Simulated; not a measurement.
# Charge states of O_i in ZnP₂O₆

An O interstitial, placed in a void with 5 neighbours (O_i) in ZnP₂O₆ (C2/c), in a supercell of 72 atoms. The energies are PBEsol results of an electronic-structure code. Formation energies are given with chemical potentials of the pure elements. For O this is the O-rich limit, where the defect costs the least; other conditions shift all charge states alike. Each straight piece belongs to one charge state, whose charge is the slope; dots mark the transition levels.

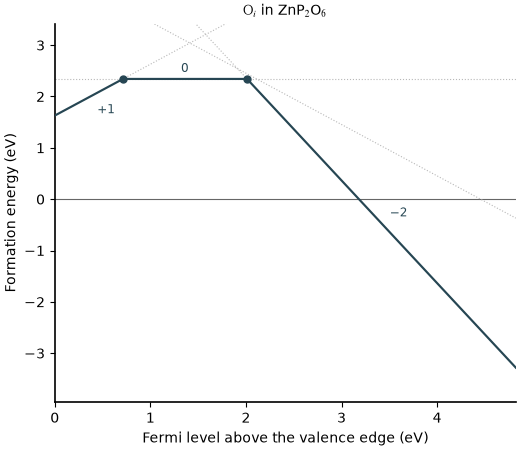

**Which charge state is the lowest with the Fermi level 3.9 eV above the valence edge, and what does the defect cost there?** −2, at −1.44 eV.

**Where is the level ε(0/−2)?** 2.01 eV above the valence edge, which is 2.81 eV below the conduction edge.

**Does it act as a donor or an acceptor when the Fermi level is in the middle of the gap?** As an acceptor: it is negatively charged.

Where a line runs below zero the crystal would take up the defect until the Fermi level has moved. Charge states from +1 to −2 were run. Only this site was run; in some charge states another one may be lower. The corrections for finite cell size reach 0.38 eV. The gap of 4.82 eV is that of PBEsol, which is as a rule too small; with a hybrid functional levels can move by an eV or more too. The host's structure is taken as given; whether ZnP₂O₆ has it at room conditions isn't tested.

Unless a measurement is named, the values are calculated.

Wall times in the study that this comes from, which may hold more runs than are used here, all on 4 threads of Intel Xeon 6975P-C (Granite Rapids), shared host:

| run | level | formula | atoms | charge | k-mesh | cutoff | runs | wall time |
| --- | --- | --- | --- | --- | --- | --- | --- | --- |
| relaxation of atoms | PBEsol | Zn8P16O49 | 73 | -2 to 0 | 1×1×1 | 420 eV | 2 | 2.2 to 2.7 min each |
| relaxation of atoms | PBEsol, spin-polarised | Zn8P16O49 | 73 | -2 to +1 | 1×1×1 | 420 eV | 4 | 81 s to 7.1 min each |
| relaxation of atoms | PBEsol | ZnP2O6 | 36 | 0 | 1×1×2 | 420 eV | 1 | 3.9 s |
| SCF and bands | PBEsol | ZnP2O6 | 18 | 0 | 5×5×6 | 420 eV | 2 | 26 s each |
| SCF, from a saved state | PBEsol | Zn8P16O49 | 73 | -2 to 0 | 2×2×2 | 420 eV | 6 | 32 to 47 s each |
| SCF and fields at the nuclei, from a saved state | PBEsol, spin-polarised | Zn8P16O49 | 73 | -2 to +1 | 2×2×2 | 420 eV | 4 | 66 to 81 s each |
| SCF | PBEsol | ZnP2O6 | 36 | 0 | 2×2×4 | 420 eV | 1 | 11 s |
| place-levels (post-processing) | PBEsol | Zn8P16O49 | 73 | 0 | – | – | 1 | 0.5 s |

Each time is that of one step. Some steps read the files of earlier runs, which need not all be listed here.
